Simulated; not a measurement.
# Magnetic state of CrN in F-43m, not its usual structure from several starts

Aim: find out whether CrN in F-43m, not its usual structure carries moments, and which collinear order costs least.

Main program and level: unnamed code; LDA with U = 2.1 eV on Cr d; plane-wave spin-polarised DFT, collinear, default PAW files, self-consistent single point.

## Step 1: The structure

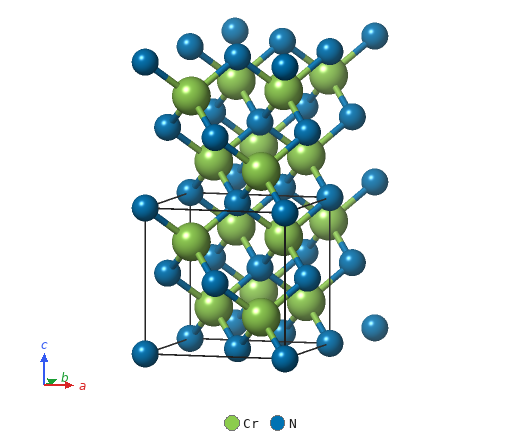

The cell as given, slightly off an axis (chromium green, nitrogen blue). 1×2×2 cells are drawn. This picture shows the conventional cell, with its axes. Bonds to atoms that aren't drawn are left out. Some periodic images of atoms are drawn too.

Coordinates:

```
Cr N
1.0
     0.00000    2.19986    2.19986
     2.19986    0.00000    2.19986
     2.19986    2.19986    0.00000
Cr N
1 1
Direct
  0.25000 0.25000 0.25000
  0.00000 0.00000 0.00000
```

## Step 2: Run 1 (ferro +)

A self-consistent run from these starting moments shows which magnetic state they lead to.

All moments start parallel, the simplest order.

The input, input.yaml:

```yaml
crystal:
  lattice:
    - [0.0, 2.19985822, 2.19985822]
    - [2.19985822, 0.0, 2.19985822]
    - [2.19985822, 2.19985822, 0.0]
  atoms:
    - { symbol: Cr, position: [0.25, 0.25, 0.25], spin: 3.0 }
    - { symbol: "N", position: [0.0, 0.0, 0.0] }
magnetization:
  spin_polarized: true
kpoints:
  mp_grid: { grid: [12, 12, 12] }
hamiltonian:
  xc: lda
  hubbard: { sites: [{ species: Cr, l: d, u_eff: 2.1 }] }
scf:
  occupations: { method: fermi_dirac, width: 0.02 }
checkpoint:
  write: ground.run
  compress: false
  write_wavefunctions: false
  write_every: 100000
```

Launch:

```console
> dft run input.yaml --threads 2 --pin off --max-ram 5120MiB --backend cpu --events-out ev --progress --plain --runs-dir out
```

Numbers of over 12 decimals in the logs are rounded to 6 here.

The log of the run:

```text
Cr: projections on atomic orbitals take those of the free atom [Ne] 3s2 3p6 3d5 4s1, of charge +0.00 (hamiltonian.pseudopotentials.projection_atoms); the dataset's partial waves leave at most 7.0e-7 of an orbital's norm unspanned inside its sphere
N: projections on atomic orbitals take those of the free atom [He] 2s2 2p3, of charge +0.00 (hamiltonian.pseudopotentials.projection_atoms); the dataset's partial waves leave at most 9.3e-9 of an orbital's norm unspanned inside its sphere
Engine: dft, aarch64-unknown-linux-gnu
Pseudopotentials: kind: paw
Pseudopotential: Cr, paw, valence charge 14, recommended cutoff 420 eV (normal), Cr.paw
Pseudopotential: N, paw, valence charge 5, recommended cutoff 420 eV (normal), N.paw
Functional definition: SPW92
  exchange = slater_x
  correlation = pw_c
Crystal: 2 atoms, lattice volume = 21.292 Å³
Basis set: ecut = 420 eV, 411 PW (Γ)
Bands: 15, of which v1, the nominal top of the filled ones, is band 10 counted from 1 (9 counted from 0)
Symmetry: 24 space group operations
Space group: F-43m (ITA 216), of the structure as read, at distance tolerance 2.8e-5 Å
Magnetic group: BNS 216.74 (UNI 1576), of the structure as read, at distance tolerance 2.8e-5 Å
k-points: 72 of 1728 (time reversal used)
Non-local potential: Cr, projectors of the file, l = 0: 3, l = 1: 2, l = 2: 3, l = 3: 1
Non-local potential: N, projectors of the file, l = 0: 2, l = 1: 2, l = 2: 1
PAW form: soft (Blöchl's): semilocal exchange-correlation on the pseudo side does not see the compensation charge
PAW frozen core: Cr, regenerated for the run's functional, and the local potential with it (the file was generated under x = pbe(κ = 0.804, μ = 0.219515), c = pbe(β = 0.066725))
PAW frozen core: N, regenerated for the run's functional, and the local potential with it (the file was generated under x = pbe(κ = 0.804, μ = 0.219515), c = pbe(β = 0.066725))
PAW one-centre angular grid: Cr, 590 points (default); XC on 64 Gauss nodes
PAW one-centre angular grid: N, 110 points (default); XC on 64 Gauss nodes
Initial density: superposition of atomic densities (chi_scale 0.1, normalization cell, long waves kept (reshape's long-wave potential 0.00 eV rms))
Starting moments: Σ|m| = 3 μB on 1 of 2 sites
Initial wavefunctions: pseudopotential atomic-orbital guess
Functional: x = slater, c = lda
SCF iter   1: F=—  HF=-3696.730013 eV  |F-HF|=—  |Δ(HF+E_count)|=         —  Δρ=1.25e-1 (↑1.25e-1 ↓6.96e-2)  dr2=6.18e0  dr2_m=6.95e-1  M=2.530 μB ∫|m|=2.705 μB  β_m=0.30  ethr=3.10e-3  ⟨swp⟩=3.7  Hψ=9438  notcnv=0
preconditioner: auto → none  [metal: Δε(μ)=0.024 eV  Ē_g=11.787 eV  σ=0.020 eV  W_gap=0.27  n_scr=8 (ndim 8)  ℏωp=26.7 eV  f_vac=0.000  D(μ)=0.93/eV (n_scr^D=8)  sad-step TF]
SCF iter   2: F=—  HF=-3695.903766 eV  |F-HF|=—  |Δ(HF+E_count)|=   8.26e-1  Δρ=5.10e-2 (↑5.10e-2 ↓3.94e-2)  dr2=7.07e-1  dr2_m=2.54e-1  M=2.443 μB ∫|m|=2.741 μB  β_m=0.30  ethr=3.10e-3  ⟨swp⟩=3.0  Hψ=5198  notcnv=0  defer=133
SCF iter   3: F=—  HF=-3695.869679 eV  |F-HF|=—  |Δ(HF+E_count)|=   3.41e-2  Δρ=2.99e-2 (↑2.81e-2 ↓2.99e-2)  dr2=5.89e-2  dr2_m=1.29e-1  M=2.377 μB ∫|m|=2.733 μB  β_m=0.30  ethr=3.10e-3  ⟨swp⟩=2.1  Hψ=3541  notcnv=0  defer=134
SCF iter   4: F=—  HF=-3695.897444 eV  |F-HF|=—  |Δ(HF+E_count)|=   2.78e-2  Δρ=2.51e-2 (↑2.51e-2 ↓1.82e-2)  dr2=1.81e-2  dr2_m=8.90e-2  M=2.350 μB ∫|m|=2.698 μB  β_m=0.30  ethr=3.10e-4  ⟨swp⟩=2.3  Hψ=3921  notcnv=0  defer=134
SCF iter   5: F=—  HF=-3695.927331 eV  |F-HF|=—  |Δ(HF+E_count)|=   2.99e-2  Δρ=1.70e-2 (↑1.43e-2 ↓1.70e-2)  dr2=1.12e-2  dr2_m=4.60e-2  M=2.324 μB ∫|m|=2.690 μB  β_m=0.30  ethr=9.51e-5  ⟨swp⟩=2.2  Hψ=3720  notcnv=0  defer=134
SCF iter   6: F=—  HF=-3695.944901 eV  |F-HF|=—  |Δ(HF+E_count)|=   1.76e-2  Δρ=1.36e-2 (↑1.36e-2 ↓1.27e-2)  dr2=1.51e-4  dr2_m=3.35e-2  M=2.296 μB ∫|m|=2.659 μB  β_m=0.30  ethr=5.88e-5  ⟨swp⟩=2.1  Hψ=3515  notcnv=0  defer=136
SCF iter   7: F=—  HF=-3695.956932 eV  |F-HF|=—  |Δ(HF+E_count)|=   1.20e-2  Δρ=1.06e-2 (↑9.05e-3 ↓1.06e-2)  dr2=6.07e-4  dr2_m=1.88e-2  M=2.287 μB ∫|m|=2.649 μB  β_m=0.30  ethr=7.95e-7  ⟨swp⟩=2.2  Hψ=4097  notcnv=0  defer=136
SCF iter   8: F=—  HF=-3695.963698 eV  |F-HF|=—  |Δ(HF+E_count)|=   6.77e-3  Δρ=8.12e-3 (↑8.12e-3 ↓7.70e-3)  dr2=2.49e-5  dr2_m=1.22e-2  M=2.279 μB ∫|m|=2.635 μB  β_m=0.30  ethr=7.95e-7  ⟨swp⟩=2.0  Hψ=3983  notcnv=0  defer=136
Mixer restart at iter 8: flushing history
spin-set hold released at iteration 8 (site moments contracting): the magnetisation degrees of freedom join the quasi-Newton model from the next iteration; the mixer history was flushed
SCF iter   9: F=—  HF=-3695.967917 eV  |F-HF|=—  |Δ(HF+E_count)|=   4.22e-3  Δρ=6.51e-3 (↑6.51e-3 ↓6.21e-3)  dr2=1.60e-5  dr2_m=7.89e-3  M=2.268 μB ∫|m|=2.623 μB  β_m=0.54  ethr=1.31e-7  ⟨swp⟩=2.1  Hψ=3733  notcnv=0  defer=136
SCF iter  10: F=—  HF=-3695.974931 eV  |F-HF|=—  |Δ(HF+E_count)|=   7.01e-3  Δρ=2.06e-3 (↑2.06e-3 ↓5.62e-4)  dr2=4.81e-4  dr2_m=3.30e-4  M=2.246 μB ∫|m|=2.581 μB  β_m=0.71  ethr=8.44e-8  ⟨swp⟩=2.5  Hψ=4317  notcnv=0  defer=136
SCF iter  11: F=—  HF=-3695.975448 eV  |F-HF|=—  |Δ(HF+E_count)|=   5.17e-4  Δρ=1.82e-3 (↑1.70e-3 ↓1.82e-3)  dr2=2.35e-3  dr2_m=6.02e-5  M=2.243 μB ∫|m|=2.575 μB  β_m=0.52  ethr=8.44e-8  ⟨swp⟩=3.1  Hψ=4633  notcnv=0  defer=136  recentre
SCF iter  12: F=—  HF=-3695.975036 eV  |F-HF|=—  |Δ(HF+E_count)|=   4.12e-4  Δρ=1.21e-3 (↑1.21e-3 ↓3.24e-4)  dr2=1.62e-4  dr2_m=1.13e-4  M=2.245 μB ∫|m|=2.575 μB  β_m=0.74  ethr=8.44e-8  ⟨swp⟩=2.9  Hψ=4548  notcnv=0  defer=136
SCF iter  13: F=—  HF=-3695.975082 eV  |F-HF|=—  |Δ(HF+E_count)|=   4.60e-5  Δρ=2.41e-4 (↑2.41e-4 ↓1.09e-4)  dr2=1.07e-5  dr2_m=4.31e-6  M=2.243 μB ∫|m|=2.568 μB  β_m=0.61  ethr=8.44e-8  ⟨swp⟩=2.0  Hψ=3810  notcnv=0  defer=136
SCF iter  14: F=—  HF=-3695.975083 eV  |F-HF|=—  |Δ(HF+E_count)|=   9.51e-7  Δρ=3.44e-5 (↑3.44e-5 ↓2.62e-5)  dr2=2.22e-8  dr2_m=1.74e-7  M=2.243 μB ∫|m|=2.567 μB  β_m=0.80  ethr=5.26e-10  ⟨swp⟩=1.6  Hψ=5491  notcnv=0
SCF iter  15: F=-3695.975083 eV  HF=-3695.975083 eV  |F-HF|=9.10e-10  |Δ(HF+E_count)|=   1.49e-7  Δρ=5.78e-6 (↑4.50e-6 ↓5.78e-6)  dr2=5.69e-9  dr2_m=3.76e-9  M=2.243 μB ∫|m|=2.566 μB  ethr=1.17e-10  ⟨swp⟩=2.4  Hψ=4228  notcnv=0
SCF 1 converged in 15 iterations: F = -3695.975083 eV  dr2 = 5.69e-9
  greatest PAW one-centre occupation: 1.000 electrons in one spin orbital (limit 2), on the Cr atom at site 0 (counted from 0), in its partial waves of l = 0
SCF converged after 15 iterations
Magnetization: 2.2427 μB (10.6214 up, 8.3786 down)
Absolute magnetization: 2.5663 μB (∫|ρ↑−ρ↓|, with the PAW one-centre terms)
Spin contamination: 0.0569 ħ² per cell (⟨S²⟩ above its minimum at these occupations)
Per-site moments (μB) at R_I (Å): [(1.883577, 0.785867), (-0.148280, 0.785867)]
Free energy (F): -3695.975083 eV
Harris-Foulkes:  -3695.975083 eV  (|F-HF|=9.10e-10)
Internal energy: -3695.974564 eV  (E = F + TS)
E sigma→0 (E₀):  -3695.974824 eV
Entropy (-TS):   -0.000518 eV (-0.259 meV/atom)
Fermi energy:    13.452331 eV
--- Per-component energies (eV) ---
  E_band       = -212.531410
  E_kinetic    = 471.461967
  E_local      = -1705.150674  (includes V_loc(G=0)·N_el)
  E_nonlocal   = 132.293720
  E_hartree    = 701.630601
  E_xc         = -196.794906
  E_vxc        = -252.143767  (∫ρ·V_xc dr)
  E_hubbard    = 1.825017  (on-site DFT+U / exact-exchange correction)
  E_vhub       = -1.364012  (the Hubbard potential's part of the band-sum identity)
  E_paw        = -1259.843450  (= ΣΔE_a)
  E_vpaw       = -260.888636  (= ΣTr[D̂ρ^β])
  E_aug_tail   = 0.000435  (compensation charges beyond the density's cutoff)
  E_ewald      = -1841.842444
  E_core_change = 0.445169  (= ΣΔE_core)
  E_smearing   = -0.000518  (= −TS)
  E_closure    = 0.000000  (closes the sum)
  Σ components = -3695.975083   (vs F -3695.975083, Δ=0.00e0)
Occupation matrices written to <dir>
```

Elapsed: 5 s, on 2 threads of Arm Neoverse V1, shared host; peak memory 0.32 GiB.

Reading the cycles: dr2 is the Hartree energy of the density residual (eV), the measure of convergence; HF is the Harris–Foulkes estimate of the energy, which meets the free energy F at convergence.

Site moment by atom:

| atom | site moment (μB) |
| --- | --- |
| Cr1 | 1.88 |
| N2 | -0.15 |

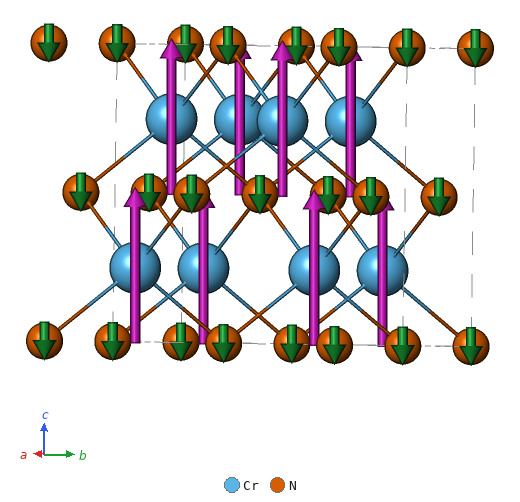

Site moment as arrows, the longest 1.88 μB. Up and down stand for the sign. Arrows give size and sign along the axis of quantisation, drawn up and down the page. Each arrow also spans its atom, so small moments look longer than they are. The two directions have two colours. Bonds to atoms that aren't drawn are left out. 2×1×1 conventional cells are drawn. Some periodic images of atoms are drawn too.

The run ends ferromagnetic, with moments up to 1.88 μB.

## Step 3: Order 2, typed as antiferro q=(0,0,1/2) +−

Wavevectors q are in fractions of the reciprocal vectors of the first cell as typed.

Opposed moments come next; the k mesh has the same density, so that energies compare.

To compare like with like, the orbital state of the lowest run so far is carried over.

This order needs a doubled cell of 4 atoms.

The input, input.yaml:

```yaml
crystal:
  lattice:
    - [0.0, 2.19985822, 2.19985822]
    - [2.19985822, 0.0, 2.19985822]
    - [4.39971644, 4.39971644, 0.0]
  atoms:
    - { symbol: Cr, position: [0.25, 0.25, 0.125], spin: 3.0 }
    - { symbol: Cr, position: [0.25, 0.25, 0.625], spin: -3.0 }
    - { symbol: "N", position: [0.0, 0.0, 0.0] }
    - { symbol: "N", position: [0.0, 0.0, 0.5] }
magnetization:
  spin_polarized: true
kpoints:
  mp_grid: { grid: [12, 12, 6] }
hamiltonian:
  xc: lda
  hubbard:
    occupation_matrices:
      a0_more:
        matrix:
          - [0.918, 0.0, 0.0, 0.0, 0.0]
          - [0.0, 0.5827, 0.0, 0.0, 0.0]
          - [0.0, 0.0, 0.5827, 0.0, 0.0]
          - [0.0, 0.0, 0.0, 0.918, 0.0]
          - [0.0, 0.0, 0.0, 0.0, 0.5827]
      a0_less:
        matrix:
          - [0.1165, 0.0, 0.0, 0.0, 0.0]
          - [0.0, 0.3194, 0.0, 0.0, 0.0]
          - [0.0, 0.0, 0.3194, 0.0, 0.0]
          - [0.0, 0.0, 0.0, 0.1165, 0.0]
          - [0.0, 0.0, 0.0, 0.0, 0.3194]
    sites:
      - { site: 0, l: d, u_eff: 2.1, starting_ns: [{ spin: up, occupation_matrix: a0_more }, { spin: down, occupation_matrix: a0_less }] }
      - { site: 1, l: d, u_eff: 2.1, starting_ns: [{ spin: up, occupation_matrix: a0_less }, { spin: down, occupation_matrix: a0_more }] }
scf:
  occupations: { method: fermi_dirac, width: 0.02 }
  lower_state_search: "off"
checkpoint:
  write: ground.run
  compress: false
  write_wavefunctions: false
  write_every: 100000
```

The log of the run:

```text
[...]
Crystal: 4 atoms, lattice volume = 42.584 Å³
Basis set: ecut = 420 eV, 821 PW (Γ)
Bands: 27, of which v1, the nominal top of the filled ones, is band 19 counted from 1 (18 counted from 0)
Symmetry: 6 space group operations
[...]
k-points: 98 of 864 (time reversal used)
[...]
Starting moments: Σ|m| = 6 μB on 2 of 4 sites
Starting magnetic order: antiferromagnet; a translation exchanges its spin sublattices: spin-degenerate at every k-point
[...]
the translation (0, 0, 0.5) carries every atom to within crystal.symmetry.tolerance of an atom of its element with the starting moment reversed, but both spin channels are solved: the dense FFT box has an odd point count along it
SCF iter   1: F=—  HF=-7393.838596 eV  |F-HF|=—  |Δ(HF+E_count)|=         —  Δρ=1.12e-1 (↑1.12e-1 ↓1.12e-1)  dr2=1.35e1  dr2_m=1.98e0  M=-0.000 μB ∫|m|=4.870 μB  β_m=0.30  ethr=3.10e-3  ⟨swp⟩=3.4  Hψ=17997  notcnv=0
[...]
spin=Collinear: Kerker preconditioning applied to the charge; magnetization (m = ρ↑ − ρ↓) channel mixes plain (no charge-response kernel on spin).
SCF iter   2: F=—  HF=-7391.836324 eV  |F-HF|=—  |Δ(HF+E_count)|=    2.00e0  Δρ=4.95e-2 (↑4.95e-2 ↓4.95e-2)  dr2=1.42e0  dr2_m=6.42e-1  M=-0.000 μB ∫|m|=5.038 μB  β_m=0.30  ethr=3.10e-3  ⟨swp⟩=2.0  Hψ=10858  notcnv=0  defer=320
[...]
SCF iter  16: F=-7391.788904 eV  HF=-7391.788904 eV  |F-HF|=9.46e-11  |Δ(HF+E_count)|=  1.01e-10  Δρ=5.48e-7 (↑5.48e-7 ↓5.17e-7)  dr2=2.87e-10  dr2_m=4.56e-11  M=-0.000 μB ∫|m|=4.842 μB  ethr=7.29e-11  ⟨swp⟩=1.0  Hψ=12647  notcnv=0
SCF 1 converged in 16 iterations: F = -7391.788904 eV  dr2 = 2.87e-10
[...]
SCF converged after 16 iterations
an eigenvalue changed by more than its tolerance at an iteration that met the thresholds in force, so the SCF went on 1 time: the last check found none over its tolerance
Magnetization: -0.0000 μB (19.0000 up, 19.0000 down)
Absolute magnetization: 4.8430 μB (∫|ρ↑−ρ↓|, with the PAW one-centre terms)
[...]
Per-site moments (μB) at R_I (Å): [(1.806585, 0.785867), (-1.806585, 0.785867), (-0.100914, 0.785867), (0.100914, 0.785867)]
Free energy (F): -7391.788904 eV
[...]
Internal energy: -7391.786178 eV  (E = F + TS)
E sigma→0 (E₀):  -7391.787541 eV
Entropy (-TS):   -0.002726 eV (-0.681 meV/atom)
Fermi energy:    13.286310 eV
[...]
--- Specified on-site occupations, and those of the state reported ---
  electrons in the specified blocks: 9.5506 specified, 9.5553 found
  site 0 (l=d) ↓: largest change of an orbital's occupation 0.0314; electrons 1.1912 specified, 1.2416 found; spectral distance 0.0410
  site 1 (l=d) ↑: largest change of an orbital's occupation 0.0314; electrons 1.1912 specified, 1.2416 found; spectral distance 0.0410
[...]
Occupation matrices written to <dir>
```

The job ended after 23 s (2 threads; peak memory 0.52 GiB).

Site moment by atom:

| atom | site moment (μB) |
| --- | --- |
| Cr1 | 1.81 |
| Cr2 | -1.81 |
| N3 | -0.10 |
| N4 | 0.10 |

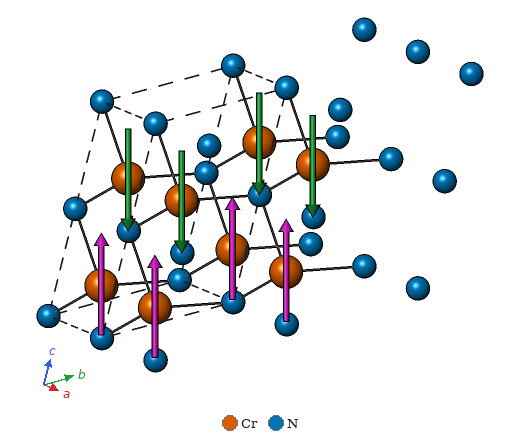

Site moment as arrows, the longest 1.81 μB. Up and down stand for the sign. Arrows give size and sign along the axis of quantisation, drawn up and down the page. The two directions have two colours. Bonds to atoms that aren't drawn are left out. 2×2×1 cells are drawn. Some periodic images of atoms are drawn too.

The run ends antiferromagnetic, with moments up to 1.81 μB, 40.3 meV an atom above the first run in free energy.

## Step 4: Start 3: antiferro q=(0,1/2,1/2) +−

The density is converged from the given moments; the state reached depends on that start.

To compare like with like, the orbital state of the lowest run so far is carried over.

The cell is doubled to 4 atoms to hold this order.

This run holds the same structure in another cell (b 3.111 → 6.222 Å, c 6.222 → 5.389 Å, α 60.0 → 30.0°, β 60.0 → 54.7°).

input.yaml, the sections that differ from step 3:

```yaml
crystal:
  lattice:
    - [0.0, 2.19985822, 2.19985822]
    - [4.39971644, 0.0, 4.39971644]
    - [4.39971644, 2.19985822, 2.19985822]
  atoms:
    - { symbol: Cr, position: [0.25, 0.0, 0.25], spin: 3.0 }
    - { symbol: Cr, position: [0.25, 0.5, 0.25], spin: -3.0 }
    - { symbol: "N", position: [0.0, 0.0, 0.0] }
    - { symbol: "N", position: [0.0, 0.5, 0.0] }
kpoints:
  mp_grid: { grid: [12, 6, 12] }
# magnetization, hamiltonian, scf, checkpoint: as in step 3
```

The log of the run:

```text
[...]
Free energy (F): -7391.671246 eV
[...]
Internal energy: -7391.668482 eV  (E = F + TS)
E sigma→0 (E₀):  -7391.669864 eV
Entropy (-TS):   -0.002763 eV (-0.691 meV/atom)
Fermi energy:    13.296846 eV
[...]
--- Specified on-site occupations, and those of the state reported ---
  electrons in the specified blocks: 9.5506 specified, 9.5725 found
[...]
Occupation matrices written to <dir>
[key lines of the parts left out:]
SCF converged after 15 iterations
Magnetization: 0.0000 μB (19.0000 up, 19.0000 down)
```

The job ended after 11 s (2 threads; peak memory 0.47 GiB).

Site moment by atom:

| atom | site moment (μB) |
| --- | --- |
| Cr1 | 1.69 |
| Cr2 | -1.69 |
| N3 | 0.00 |
| N4 | 0.00 |

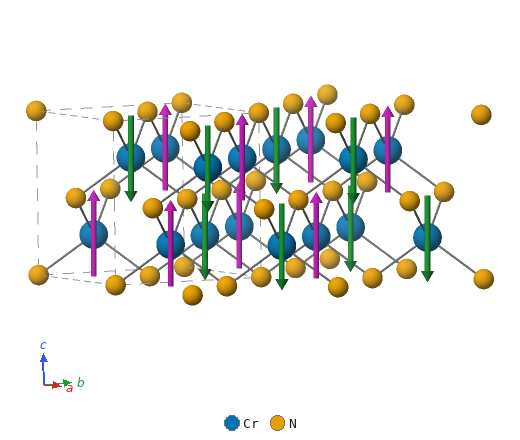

Site moment as arrows, the longest 1.69 μB. Up and down stand for the sign. Arrows give size and sign along the axis of quantisation, drawn up and down the page. The two directions have two colours. Bonds to atoms that aren't drawn are left out. 2×2×1 conventional cells are drawn. Some periodic images of atoms are drawn too.

The run ends antiferromagnetic, with moments up to 1.69 μB, 69.7 meV an atom above the first run in free energy.

## Step 5: Energies of the orders

Lowest of the starts tried; no proof of the ground state. Ranking, by row:

| typed order | final state | order kept | energy over the lowest (meV an atom) | energy (meV a magnetic atom) | largest moment (μB) | net moment (μB a cell) | atoms |
| --- | --- | --- | --- | --- | --- | --- | --- |
| ferro + | ferromagnetic | yes | 0 | 0 | 1.884 | 2.243 | 2 |
| antiferro q=(0,0,1/2) +- | antiferromagnetic | yes | 40.32 | 80.63 | 1.807 | 0 | 4 |
| antiferro q=(0,1/2,1/2) +- | antiferromagnetic | yes | 69.73 | 139.5 | 1.691 | 0 | 4 |

## Step 6: Check by the couplings

Couplings from a run on the lowest state (constrained moments), the nearest shells, then any above a tenth of the largest J:

| pair | distance (Å) | mean J (meV) | range within the shell (meV) |
| --- | --- | --- | --- |
| Cr–Cr | 3.11 | 8.36 | 0 |
| Cr–Cr | 4.40 | 1.16 | 0 |
| Cr–Cr | 5.39 | -1.60 | 0 |
| Cr–Cr | 6.22 | -0.0494 | 0 |
| Cr–Cr | 6.96 | -0.229 | 0 |
| Cr–Cr | 7.62 | -0.831 | 0 |
| Cr–Cr | 8.23 | 0.358 | 0 |
| Cr–Cr | 8.80 | -0.755 | 0 |

With E = −Σ J e·e over ordered pairs, summed pair by pair out to 10.78 Å, the orders cost (meV a magnetic atom):

| typed order | self-consistent | from the couplings |
| --- | --- | --- |
| ferro + | 0.0 | 0.0 |
| antiferro q=(0,0,1/2) +- | 80.6 | 90.8 |
| antiferro q=(0,1/2,1/2) +- | 139.5 | 129.6 |

## Step 7: Results

```yaml
lowest_state_found: ferromagnetic (typed ferro +)
largest_site_moment_in_that_state: 1.88 μB
net_moment_a_cell_in_that_state: 2.24 μB
next_state: antiferromagnetic, 80.6 meV a magnetic atom higher
```

Of the runs that finished, the ferromagnetic state from the start «ferro +» lies lowest, with moments up to 1.88 μB, 81 meV a magnetic atom below the next, an antiferromagnetic state. The couplings rank the orders as the self-consistent runs do; the largest miss is 10.2 meV, on an order at 80.6 meV.

What this leaves open: Only free energies at a smearing of 0.02 eV are compared; with states at the Fermi level the differences shift at zero width. Only 3 distinct collinear end states were compared; further patterns, canted and longer-period orders are not in the ranking. The cell is a computed entry of a database, at its computed volume; whether it is the phase that this substance takes at low temperature was not checked, so the results belong to this structure alone.

[Logs and program files are shortened in this print: banners, set-up blocks, solver, clock and traceback lines can be left out without a mark of their own.]

[Logs are printed without paths, hosts, clocks, repeated set-up lines and the standing remarks that a program may print on its own settings, such as how far it seeks lower states.]

[Hosts, paths, dates, database ids (printed as entryN), source tags and the programs' standing remarks are cut or masked in the printed files.]

[Where a cell is said to come from a database of computed structures, the database is the Materials Project.]
